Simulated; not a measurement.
# BO2: from a guess to a relaxed structure, part 2 of 3

The task: take a trial cell of BO2 to zero force and stress.

DFT PBE+D3(BJ), scalar-relativistic, plane waves, PAW. Earlier steps stand in the parts before.

### Step 4. A loose first relaxation

input.yaml reads:

```yaml
crystal:
  lattice:
    - [2.15035948, -1.21712496, 0.0]
    - [2.15035948, 1.21712496, 0.0]
    - [-2.15035948, 0.0, 4.11574867]
  atoms:
    - { symbol: B, position: [0.0, 0.0, 0.0] }
    - { symbol: O, position: [0.75320391, 0.75320391, 0.18292525], spin: 1.0 }
    - { symbol: O, position: [0.24679609, 0.24679609, 0.81707475], spin: 1.0 }
basis:
  ecutwfc: 420
kpoints:
  mp_grid: { grid: [8, 8, 8] }
hamiltonian:
  xc: pbe
  dispersion: d3bj
scf:
  occupations: { method: gaussian, width: 0.1 }
  lower_state_search: "off"
output:
  forces: true
  stress: true
  eigenvalues: true
  populations: true
magnetization:
  spin_polarized: true
relax:
  adjacent_minimum: "off"
  f_tol: 0.04
  max_steps: 70
  cell: { stress_tol: 0.4 }
```

Launch:

```console
dft run input.yaml --threads 1 --pin off --max-ram 2560MiB --backend cpu --events-out ev --progress --plain --runs-dir out
```

Log:

```text
Warning: RAYON_NUM_THREADS=1 ignored (pool sized by the plan → 1); use --threads N
Engine: dft, aarch64-unknown-linux-gnu
Pseudopotentials: kind: paw
Pseudopotential: B, paw, valence charge 3, recommended cutoff 420 eV (normal), B.paw
Pseudopotential: O, paw, valence charge 6, recommended cutoff 420 eV (normal), O.paw
Functional definition: PBE
  parameter kappa = 0.804
  parameter beta = 0.06672455060314922
  exchange = pbe_x(kappa = kappa, mu = beta*pi^2/3)
  correlation = pbe_c(beta = beta)
Crystal: 3 atoms, lattice volume = 21.544 Å³
Basis set: ecut = 420 eV, 411 PW (Γ), exchange–correlation on 36×36×64 points (8 copies of the dense FFT grid, shifted against one another)
Bands: 13, of which v1, the nominal top of the filled ones, is band 8 counted from 1 (7 counted from 0)
Symmetry: 4 space group operations
Space group: C2/m (ITA 12), of the structure as read, at distance tolerance 2.8e-5 Å
Magnetic group: BNS 12.58 (UNI 65), of the structure as read, at distance tolerance 2.8e-5 Å
k-points: 150 of 512
Non-local potential: B, projectors of the file, l = 0: 2, l = 1: 2, l = 2: 1
Non-local potential: O, projectors of the file, l = 0: 2, l = 1: 2, l = 2: 1
PAW form: soft (Blöchl's): semilocal exchange-correlation on the pseudo side does not see the compensation charge
PAW one-centre angular grid: B, 110 points (default); XC on 64 Gauss nodes
PAW one-centre angular grid: O, 110 points (default); XC on 64 Gauss nodes
Initial density: superposition of atomic densities (chi_scale 0.1, normalization cell, long waves kept (reshape's long-wave potential 0.08 eV rms))
Starting moments: Σ|m| = 2 μB on 2 of 3 sites
Initial wavefunctions: pseudopotential atomic-orbital guess
Functional: x = pbe(κ = 0.804, μ = 0.2195149727645171), c = pbe(β = 0.06672455060314922)
SCF iter   1: F=—  HF=-1288.357605 eV  |F-HF|=—  |Δ(HF+E_count)|=         —  Δρ=8.44e-2 (↑3.93e-2 ↓8.44e-2)  dr2=1.40e0  dr2_m=3.95e-1  M=1.000 μB ∫|m|=1.097 μB  β_m=0.30  ethr=3.10e-3  ⟨swp⟩=5.6  Hψ=21275  notcnv=0
preconditioner: auto → none  [metal: Δε(μ)=0.003 eV  Ē_g=20.818 eV  σ=0.100 eV  W_gap=0.02  n_scr=2 (ndim 8)  ℏωp=31.0 eV  f_vac=0.003  D(μ)=1.54/eV (n_scr^D=18)  sad-step TF]
SCF iter   2: F=—  HF=-1288.234736 eV  |F-HF|=—  |Δ(HF+E_count)|=   1.23e-1  Δρ=5.77e-2 (↑2.77e-2 ↓5.77e-2)  dr2=6.35e-1  dr2_m=2.12e-1  M=1.000 μB ∫|m|=1.085 μB  β_m=0.30  ethr=3.10e-3  ⟨swp⟩=2.1  Hψ=7715  notcnv=0  defer=311
SCF iter   3: F=—  HF=-1288.125931 eV  |F-HF|=—  |Δ(HF+E_count)|=   1.09e-1  Δρ=2.52e-2 (↑2.52e-2 ↓2.50e-2)  dr2=4.79e-2  dr2_m=1.04e-1  M=1.000 μB ∫|m|=1.072 μB  β_m=0.30  ethr=3.10e-3  ⟨swp⟩=2.6  Hψ=7144  notcnv=0  defer=311
SCF iter   4: F=—  HF=-1288.155561 eV  |F-HF|=—  |Δ(HF+E_count)|=   2.96e-2  Δρ=1.75e-2 (↑1.75e-2 ↓1.74e-2)  dr2=6.57e-3  dr2_m=5.62e-2  M=1.000 μB ∫|m|=1.065 μB  β_m=0.30  ethr=3.19e-4  ⟨swp⟩=2.5  Hψ=7131  notcnv=0  defer=310
SCF iter   5: F=—  HF=-1288.173620 eV  |F-HF|=—  |Δ(HF+E_count)|=   1.81e-2  Δρ=1.27e-2 (↑1.26e-2 ↓1.27e-2)  dr2=5.06e-4  dr2_m=3.13e-2  M=1.000 μB ∫|m|=1.060 μB  β_m=0.30  ethr=4.38e-5  ⟨swp⟩=2.5  Hψ=6356  notcnv=0  defer=310
SCF iter   6: F=—  HF=-1288.182333 eV  |F-HF|=—  |Δ(HF+E_count)|=   8.71e-3  Δρ=1.01e-2 (↑9.13e-3 ↓1.01e-2)  dr2=1.57e-4  dr2_m=1.81e-2  M=1.000 μB ∫|m|=1.057 μB  β_m=0.30  ethr=3.38e-6  ⟨swp⟩=2.0  Hψ=5965  notcnv=0  defer=310
SCF iter   7: F=—  HF=-1288.187279 eV  |F-HF|=—  |Δ(HF+E_count)|=   4.95e-3  Δρ=7.72e-3 (↑6.88e-3 ↓7.72e-3)  dr2=7.53e-5  dr2_m=1.05e-2  M=0.999 μB ∫|m|=1.054 μB  β_m=0.30  ethr=1.05e-6  ⟨swp⟩=2.0  Hψ=5989  notcnv=0  defer=310
Mixer restart at iter 7: flushing history
spin-set hold released at iteration 7 (site moments contracting): the magnetisation degrees of freedom join the quasi-Newton model from the next iteration; the mixer history was flushed
SCF iter   8: F=—  HF=-1288.190149 eV  |F-HF|=—  |Δ(HF+E_count)|=   2.87e-3  Δρ=6.18e-3 (↑5.06e-3 ↓6.18e-3)  dr2=1.14e-4  dr2_m=6.20e-3  M=0.999 μB ∫|m|=1.051 μB  β_m=0.65  ethr=5.02e-7  ⟨swp⟩=2.0  Hψ=6076  notcnv=0  defer=309
SCF iter   9: F=—  HF=-1288.194352 eV  |F-HF|=—  |Δ(HF+E_count)|=   4.20e-3  Δρ=6.25e-4 (↑3.14e-4 ↓6.25e-4)  dr2=1.61e-5  dr2_m=3.41e-5  M=0.999 μB ∫|m|=1.042 μB  β_m=0.76  ethr=5.02e-7  ⟨swp⟩=3.2  Hψ=7652  notcnv=0  defer=309
SCF iter  10: F=—  HF=-1288.194391 eV  |F-HF|=—  |Δ(HF+E_count)|=   3.86e-5  Δρ=2.13e-4 (↑1.08e-4 ↓2.13e-4)  dr2=6.85e-6  dr2_m=3.06e-6  M=0.999 μB ∫|m|=1.041 μB  β_m=0.70  ethr=1.07e-7  ⟨swp⟩=2.0  Hψ=6158  notcnv=0  defer=309
SCF iter  11: F=—  HF=-1288.194391 eV  |F-HF|=—  |Δ(HF+E_count)|=   5.01e-7  Δρ=5.50e-5 (↑5.50e-5 ↓4.50e-5)  dr2=4.49e-7  dr2_m=3.21e-7  M=0.999 μB ∫|m|=1.041 μB  β_m=0.69  ethr=4.57e-8  ⟨swp⟩=2.0  Hψ=5702  notcnv=0  defer=309
iter 12 did not close the SCF: its close was put off for a magnetic moment that had not settled (scf_convergence_deferred on its scf_iter line)
SCF iter  12: F=-1288.194392 eV  HF=-1288.194392 eV  |F-HF|=2.58e-8  |Δ(HF+E_count)|=   2.67e-7  Δρ=1.84e-5 (↑6.67e-6 ↓1.84e-5)  dr2=5.52e-8  dr2_m=2.35e-8  M=0.999 μB ∫|m|=1.041 μB  β_m=0.65  ethr=6.67e-10  ⟨swp⟩=8.0  Hψ=19559  notcnv=0
iter 13 did not close the SCF: its close was put off for a magnetic moment that had not settled (scf_convergence_deferred on its scf_iter line)
SCF iter  13: F=-1288.194392 eV  HF=-1288.194392 eV  |F-HF|=4.60e-9  |Δ(HF+E_count)|=  4.41e-10  Δρ=8.45e-6 (↑6.28e-6 ↓8.45e-6)  dr2=3.24e-9  dr2_m=9.10e-9  M=0.999 μB ∫|m|=1.041 μB  β_m=0.83  ethr=3.68e-10  ⟨swp⟩=2.1  Hψ=12523  notcnv=0
SCF iter  14: F=-1288.194392 eV  HF=-1288.194392 eV  |F-HF|=2.60e-10  |Δ(HF+E_count)|=   8.00e-9  Δρ=2.44e-6 (↑1.19e-6 ↓2.44e-6)  dr2=2.36e-10  dr2_m=5.21e-10  M=0.999 μB ∫|m|=1.041 μB  ethr=2.16e-11  ⟨swp⟩=1.3  Hψ=11045  notcnv=0
SCF 1 converged in 14 iterations: F = -1288.194392 eV  dr2 = 2.36e-10
relax step   1: F+E_penalty+E_count = -1288.19439161 eV  Δ(F+E_penalty+E_count) = +0.000e0 eV  max|allowed force component| = 3.284e0 eV/Å  Δτ_max = 0.0000 Å  P = +27.055 GPa  Ω = 21.544 Å³  (14 SCF iters, dr2 threshold 1.00e-7 eV, accepted)
[... from here on, the SCF cycles and remarks between the steps are left out, and one step in 2 is shown ...]
relax step   2: F+E_penalty+E_count = -1288.43655097 eV  Δ(F+E_penalty+E_count) = -2.422e-1 eV  max|allowed force component| = 1.136e0 eV/Å  Δτ_max = 0.0432 Å  P = +12.187 GPa  Ω = 21.875 Å³  energy of the carried Pulay correction = -2.551e-3 eV  (9 SCF iters, dr2 threshold 3.00e-7 eV, accepted)
relax step   4: F+E_penalty+E_count = -1288.49254647 eV  Δ(F+E_penalty+E_count) = -7.482e-3 eV  max|allowed force component| = 5.538e-2 eV/Å  Δτ_max = 0.0215 Å  P = -0.315 GPa  Ω = 22.081 Å³  energy of the carried Pulay correction = -4.121e-3 eV  (7 SCF iters, dr2 threshold 3.00e-7 eV, accepted)
relax step   6: F+E_penalty+E_count = -1288.57912097 eV  Δ(F+E_penalty+E_count) = -7.225e-2 eV  max|allowed force component| = 3.854e-2 eV/Å  Δτ_max = 0.0433 Å  P = -1.749 GPa  Ω = 20.922 Å³  energy of the carried Pulay correction = +4.906e-3 eV  (12 SCF iters, dr2 threshold 3.00e-7 eV, accepted)
relax step   8: F+E_penalty+E_count = -1288.59138766 eV  Δ(F+E_penalty+E_count) = -1.227e-2 eV  max|allowed force component| = 1.753e-1 eV/Å  Δτ_max = 0.0148 Å  P = -0.040 GPa  Ω = 20.584 Å³  energy of the carried Pulay correction = +7.632e-3 eV  (11 SCF iters, accepted)
relax step  10: F+E_penalty+E_count = -1288.58782413 eV  Δ(F+E_penalty+E_count) = +6.180e-3 eV  max|allowed force component| = 3.143e-2 eV/Å  Δτ_max = 0.0529 Å  P = +0.698 GPa  Ω = 20.357 Å³  energy of the carried Pulay correction = +9.482e-3 eV  (11 SCF iters, dr2 threshold 3.00e-7 eV, rejected (line search))
relax step  12: F+E_penalty+E_count = -1288.59962207 eV  Δ(F+E_penalty+E_count) = -3.782e-3 eV  max|allowed force component| = 1.288e-2 eV/Å  Δτ_max = 0.0000 Å  P = +0.232 GPa  Ω = 20.449 Å³  stress off target by 1.32e0 GPa  SCF on the basis re-selected at this cell (its energy is not comparable with the rows above)  (5 SCF iters)
relax step  14: F+E_penalty+E_count = -1288.60084055 eV  Δ(F+E_penalty+E_count) = -1.087e-4 eV  max|allowed force component| = 1.145e-2 eV/Å  Δτ_max = 0.0122 Å  P = -0.084 GPa  Ω = 20.509 Å³  energy of the carried Pulay correction = -7.178e-4 eV  (9 SCF iters, dr2 threshold 3.00e-7 eV, accepted)
relax step  16: F+E_penalty+E_count = -1288.57794290 eV  Δ(F+E_penalty+E_count) = +2.696e-2 eV  max|allowed force component| = 8.953e-1 eV/Å  Δτ_max = 0.1387 Å  P = +11.623 GPa  Ω = 20.621 Å³  energy of the carried Pulay correction = -2.595e-3 eV  (10 SCF iters, dr2 threshold 3.00e-7 eV, rejected (line search))
relax step  18: F+E_penalty+E_count = -1288.63300119 eV  Δ(F+E_penalty+E_count) = -1.848e-2 eV  max|allowed force component| = 4.957e-2 eV/Å  Δτ_max = 0.0313 Å  P = +1.185 GPa  Ω = 20.956 Å³  energy of the carried Pulay correction = -5.282e-3 eV  (10 SCF iters, dr2 threshold 3.00e-7 eV, accepted)
relax step  20: F+E_penalty+E_count = -1288.65053978 eV  Δ(F+E_penalty+E_count) = +4.760e-3 eV  max|allowed force component| = 2.262e-1 eV/Å  Δτ_max = 0.0453 Å  P = -0.780 GPa  Ω = 21.920 Å³  energy of the carried Pulay correction = -1.434e-2 eV  (9 SCF iters, dr2 threshold 3.00e-7 eV, accepted)
relax step  22: F+E_penalty+E_count = -1288.66074721 eV  Δ(F+E_penalty+E_count) = -3.355e-4 eV  max|allowed force component| = 1.103e-2 eV/Å  Δτ_max = 0.0024 Å  P = -0.008 GPa  Ω = 21.702 Å³  energy of the carried Pulay correction = -1.235e-2 eV  (8 SCF iters, dr2 threshold 3.00e-7 eV, rejected (line search))
relax step  24: F+E_penalty+E_count = -1288.73697709 eV  Δ(F+E_penalty+E_count) = -7.600e-2 eV  max|allowed force component| = 2.114e-2 eV/Å  Δτ_max = 0.0000 Å  P = +4.033 GPa  Ω = 21.680 Å³  stress off target by 1.01e1 GPa  SCF on the basis re-selected at this cell (its energy is not comparable with the rows above)  (6 SCF iters)
relax step  26: F+E_penalty+E_count = -1288.78467811 eV  Δ(F+E_penalty+E_count) = -2.475e-2 eV  max|allowed force component| = 2.656e-2 eV/Å  Δτ_max = 0.0113 Å  P = +1.712 GPa  Ω = 22.597 Å³  energy of the carried Pulay correction = -8.120e-3 eV  (9 SCF iters, dr2 threshold 3.00e-7 eV, accepted)
relax step  28: F+E_penalty+E_count = -1288.79566433 eV  Δ(F+E_penalty+E_count) = +4.456e-4 eV  max|allowed force component| = 1.830e-2 eV/Å  Δτ_max = 0.0029 Å  P = -0.230 GPa  Ω = 23.434 Å³  energy of the carried Pulay correction = -1.537e-2 eV  (8 SCF iters, dr2 threshold 3.00e-7 eV, accepted)
relax step  30: F+E_penalty+E_count = -1288.83830765 eV  Δ(F+E_penalty+E_count) = -4.255e-2 eV  max|allowed force component| = 3.385e-3 eV/Å  Δτ_max = 0.0000 Å  P = +2.285 GPa  Ω = 23.428 Å³  stress off target by 5.19e0 GPa  SCF on the basis re-selected at this cell (its energy is not comparable with the rows above)  (6 SCF iters)
relax step  32: F+E_penalty+E_count = -1288.84668025 eV  Δ(F+E_penalty+E_count) = +5.560e-3 eV  max|allowed force component| = 5.032e-2 eV/Å  Δτ_max = 0.0077 Å  P = -1.277 GPa  Ω = 25.177 Å³  energy of the carried Pulay correction = -1.749e-2 eV  (9 SCF iters, dr2 threshold 3.00e-7 eV, accepted)
relax step  34: F+E_penalty+E_count = -1288.87461980 eV  Δ(F+E_penalty+E_count) = -2.430e-2 eV  max|allowed force component| = 1.010e-2 eV/Å  Δτ_max = 0.0000 Å  P = +0.717 GPa  Ω = 24.958 Å³  stress off target by 2.20e0 GPa  SCF on the basis re-selected at this cell (its energy is not comparable with the rows above)  (6 SCF iters)
relax step  36: F+E_penalty+E_count = -1288.87395653 eV  Δ(F+E_penalty+E_count) = +2.243e-3 eV  max|allowed force component| = 1.471e-1 eV/Å  Δτ_max = 0.0041 Å  P = -0.513 GPa  Ω = 25.779 Å³  energy of the carried Pulay correction = -6.843e-3 eV  (9 SCF iters, dr2 threshold 3.00e-7 eV, rejected (line search))
relax step  38: F+E_penalty+E_count = -1288.87436899 eV  Δ(F+E_penalty+E_count) = +1.210e-3 eV  max|allowed force component| = 8.922e-4 eV/Å  Δτ_max = 0.0004 Å  P = +0.007 GPa  Ω = 25.857 Å³  energy of the carried Pulay correction = -7.558e-3 eV  (8 SCF iters, dr2 threshold 3.00e-7 eV, accepted)
relax step  40: F+E_penalty+E_count = -1288.88390709 eV  Δ(F+E_penalty+E_count) = +7.052e-4 eV  max|allowed force component| = 5.908e-3 eV/Å  Δτ_max = 0.0027 Å  P = +0.146 GPa  Ω = 26.181 Å³  energy of the carried Pulay correction = -2.379e-3 eV  (9 SCF iters, dr2 threshold 3.00e-7 eV, accepted)
relax step  42: F+E_penalty+E_count = -1288.88743773 eV  Δ(F+E_penalty+E_count) = -4.868e-3 eV  max|allowed force component| = 5.904e-3 eV/Å  Δτ_max = 0.0000 Å  P = +0.019 GPa  Ω = 26.382 Å³  stress off target by 4.31e-1 GPa  SCF on the basis re-selected at this cell (its energy is not comparable with the rows above)  (5 SCF iters)
relax step  44: F+E_penalty+E_count = -1288.88795311 eV  Δ(F+E_penalty+E_count) = -1.482e-3 eV  max|allowed force component| = 2.680e-3 eV/Å  Δτ_max = 0.0000 Å  P = +0.068 GPa  Ω = 26.589 Å³  stress off target by 2.67e-1 GPa  SCF on the basis re-selected at this cell (its energy is not comparable with the rows above)  (4 SCF iters)
[... 1 line left out ...]
SCF converged after 4 iterations
Magnetization: -0.0000 μB (7.5000 up, 7.5000 down)
Absolute magnetization: 0.0000 μB (∫|ρ↑−ρ↓|, with the PAW one-centre terms)
Spin contamination: 0.0000 ħ² per cell (⟨S²⟩ above its minimum at these occupations)
Per-site moments (μB) at R_I (Å): [(9.771989305894676e-9, 0.6242597253521986), (-4.300338758309586e-7, 0.6242597253521986), (-4.300338758584519e-7, 0.6242597253521986)]
Free energy (F): -1288.887953 eV
Harris-Foulkes:  -1288.887953 eV  (|F-HF|=1.19e-8)
Internal energy: -1288.884467 eV  (E = F + TS)
E sigma→0 (E₀):  -1288.886210 eV
Entropy (-TS):   -0.003486 eV (-1.162 meV/atom)
Fermi energy:    4.596942 eV
--- Per-component energies (eV) ---
  E_band       = -55.063096
  E_kinetic    = 396.311691
  E_local      = -814.038128  (includes V_loc(G=0)·N_el)
  E_nonlocal   = 107.540819
  E_hartree    = 276.174486
  E_xc         = -177.761705
  E_vxc        = -223.909372  (∫ρ·V_xc dr)
  E_paw        = -393.991410  (= ΣΔE_a)
  E_vpaw       = -73.322052  (= ΣTr[D̂ρ^β])
  E_aug_tail   = 0.004828  (compensation charges beyond the density's cutoff)
  E_ewald      = -682.823993
  E_disp       = -0.301055  (pairwise vdW)
  E_smearing   = -0.003486  (= −TS)
  E_closure    = -0.000000  (closes the sum)
  Σ components = -1288.887953   (vs F -1288.887953, Δ=0.00e0)
--- Forces (eV/Å), atoms counted from 1 ---
  atom   1  B      0.00000000     0.00000000     0.00000000
  atom   2  O      0.00089937     0.00000000     0.00267968
  atom   3  O     -0.00089937    -0.00000000    -0.00267968
  max |Σ_I F_I| component: 0.00e0 eV/Å
--- Stress (GPa, compression-positive) ---
        0.254068       0.000000      -0.061176
        0.000000      -0.025621       0.000000
       -0.061228       0.000000      -0.023704
  P = ⅓ Tr σ = 0.0682 GPa (0.682 kbar)
--- Band table (eV; the first three rows and the last of 300) ---
  k-point 0 ↑: bands = ["-17.4810", "-13.2432", "-2.9422", "0.4081", "0.5228", "2.5344", "4.1045", "5.3054", "9.9907", "10.9411", "16.7877", "19.0039", "19.3408"]
  k-point 1 ↑: bands = ["-17.4230", "-13.3895", "-2.6315", "0.3920", "0.5457", "2.4744", "4.0581", "4.9525", "10.1856", "11.0789", "16.6344", "19.0128", "19.4281"]
  k-point 2 ↑: bands = ["-17.2688", "-13.7446", "-1.7838", "0.3550", "0.6037", "2.3342", "3.9449", "4.0116", "10.6834", "11.4069", "16.2162", "19.0541", "19.6422"]
  k-point 149 ↓: bands = ["-16.6913", "-14.2093", "-1.6690", "0.0953", "0.5870", "1.5799", "1.7504", "3.7695", "12.7415", "13.6156", "16.2134", "18.1161", "20.0512"]
--- Relaxed structure (37 steps of the walk, 32 accepted, 7 SCFs on fresh bases) ---
  F+E_penalty+E_count = -1288.88795311 eV   max|allowed force component| = 2.680e-3 eV/Å   (the final SCF, on the basis selected at the relaxed cell)
  cell:  # Å, volume = 26.5888 Å³
    - [3.050382804595425, -1.1631505731043101, -0.4478529309468218]
    - [3.050382804595425, 1.1631505731043101, -0.4478529309468218]
    - [-3.907565113899348, 0.0, 4.320656965209923]
  atoms:
    - { symbol: B, position: [8.334096637976766e-19, 8.334096637976766e-19, 5.5758861447379165e-19] }
    - { symbol: O, position: [0.7407515954750615, 0.7407515954750615, 0.23293174835966557] }
    - { symbol: O, position: [0.2592484045249386, 0.2592484045249386, 0.7670682516403343] }
--- Löwdin populations: 3 sites ---
  site symbol       q [e]    m [muB]
     0      B      2.3433     0.0000
     1      O      6.2700    -0.0000
     2      O      6.2700    -0.0000
  spilling = 0.007783 (of n_electrons = 15.000000)
```

Wall time 4.3 min (1 thread of Arm Neoverse V2, shared host); peak memory 0.39 GiB.

Step by step:

| step | energy from step 1 (eV/cell) | largest force component (eV/Å) | pressure (GPa) | volume (Å³) |
| --- | --- | --- | --- | --- |
| 1 | 0.0000 | 3.2836 | 27.06 | 21.54 |
| 2 | -0.2422 | 1.1360 | 12.19 | 21.87 |
| 3 | -0.2907 | 0.2153 | 1.56 | 22.26 |
| 4 | -0.2982 | 0.0554 | -0.31 | 22.08 |
| 5 | -0.3125 | 0.1361 | -2.97 | 21.77 |
| 6 | -0.3847 | 0.0385 | -1.75 | 20.92 |
| 7 | -0.3829 | 0.0853 | 3.63 | 20.01 |
| 8 | -0.3970 | 0.1753 | -0.04 | 20.58 |
| 9 | -0.3996 | 0.0314 | -0.17 | 20.46 |
| 10 | -0.3934 | 0.0314 | 0.70 | 20.36 |
| 11 | -0.4014 | 0.0139 | -0.01 | 20.45 |
| 12 | -0.4052 | 0.0129 | 0.23 | 20.45 |
| 13 | -0.4063 | 0.0173 | 0.35 | 20.46 |
| 14 | -0.4064 | 0.0114 | -0.08 | 20.51 |
| 15 | -0.4105 | 0.0993 | 1.48 | 20.52 |
| 16 | -0.3836 | 0.8953 | 11.62 | 20.62 |
| 17 | -0.4201 | 0.1022 | -1.06 | 20.82 |
| 18 | -0.4386 | 0.0496 | 1.19 | 20.96 |
| 19 | -0.4609 | 0.0882 | 2.07 | 21.29 |
| 20 | -0.4561 | 0.2262 | -0.78 | 21.92 |
| 21 | -0.4660 | 0.0016 | -0.39 | 21.74 |
| 22 | -0.4664 | 0.0110 | -0.01 | 21.70 |
| 23 | -0.4666 | 0.0088 | 0.19 | 21.68 |
| 24 | -0.5426 | 0.0211 | 4.03 | 21.68 |
| 25 | -0.5655 | 0.0506 | 3.72 | 21.99 |
| 26 | -0.5903 | 0.0266 | 1.71 | 22.60 |
| 27 | -0.6017 | 0.0740 | 1.25 | 23.28 |
| 28 | -0.6013 | 0.0183 | -0.23 | 23.43 |
| 29 | -0.6014 | 0.0015 | 0.00 | 23.43 |
| 30 | -0.6439 | 0.0034 | 2.29 | 23.43 |
| 31 | -0.6578 | 0.0156 | 1.95 | 24.14 |
| 32 | -0.6523 | 0.0503 | -1.28 | 25.18 |
| 33 | -0.6559 | 0.0104 | 0.06 | 24.96 |
| 34 | -0.6802 | 0.0101 | 0.72 | 24.96 |
| 35 | -0.6818 | 0.0327 | 0.52 | 25.54 |
| 36 | -0.6796 | 0.1471 | -0.51 | 25.78 |
| 37 | -0.6812 | 0.0025 | 0.15 | 25.70 |
| 38 | -0.6800 | 0.0009 | 0.01 | 25.86 |
| 39 | -0.6902 | 0.0011 | 0.26 | 25.86 |
| 40 | -0.6895 | 0.0059 | 0.15 | 26.18 |
| 41 | -0.6882 | 0.0069 | -0.10 | 26.38 |
| 42 | -0.6930 | 0.0059 | 0.02 | 26.38 |
| 43 | -0.6921 | 0.0024 | 0.03 | 26.59 |
| 44 | -0.6936 | 0.0027 | 0.07 | 26.59 |

Step 1 is the start. Steps 12, 24, 30, 34, 39, 42, 44 each repeat the geometry before them on a plane-wave basis chosen anew, so the energy can jump there without any move. Steps 7, 10, 16, 22, 36 were tried and not accepted. The walk judges its steps with a correction for the finite basis (Pulay term) that this column leaves out, so accepted steps can climb here and lower ones be refused.

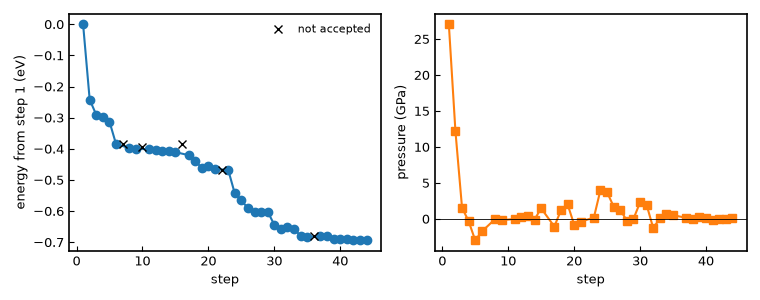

Energy and pressure along the relaxation.

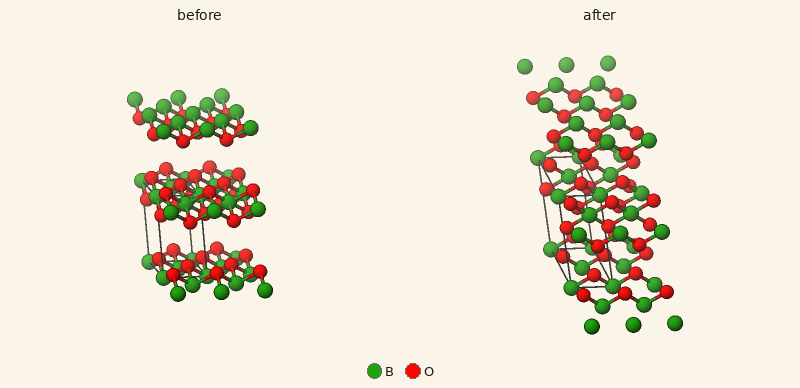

Before and after, at one scale.

Lengths and angles in the start's conventional setting:

|  | before | after | change |
| --- | --- | --- | --- |
| a (Å) | 4.301 | 6.166 | +43.4 % |
| b (Å) | 2.434 | 2.326 | -4.4 % |
| c (Å) | 4.644 | 5.826 | +25.5 % |
| β (°) | 117.59 | 140.48 | +19.5 % |
| volume (Å³/atom) | 7.18 | 8.86 | +23.4 % |
| shortest distance (Å) | 1.591 | 1.513 | -4.9 % |
| space group (0.01 Å) | C2/m | C2/m | same |

The run keeps the 4 symmetry operations of the start, so it could not have lowered the symmetry.

Per atom:

| atom | Löwdin electrons |
| --- | --- |
| B1 | 2.34 |
| O2 | 6.27 |
| O3 | 6.27 |

(Part 2 of 3 ends here.)
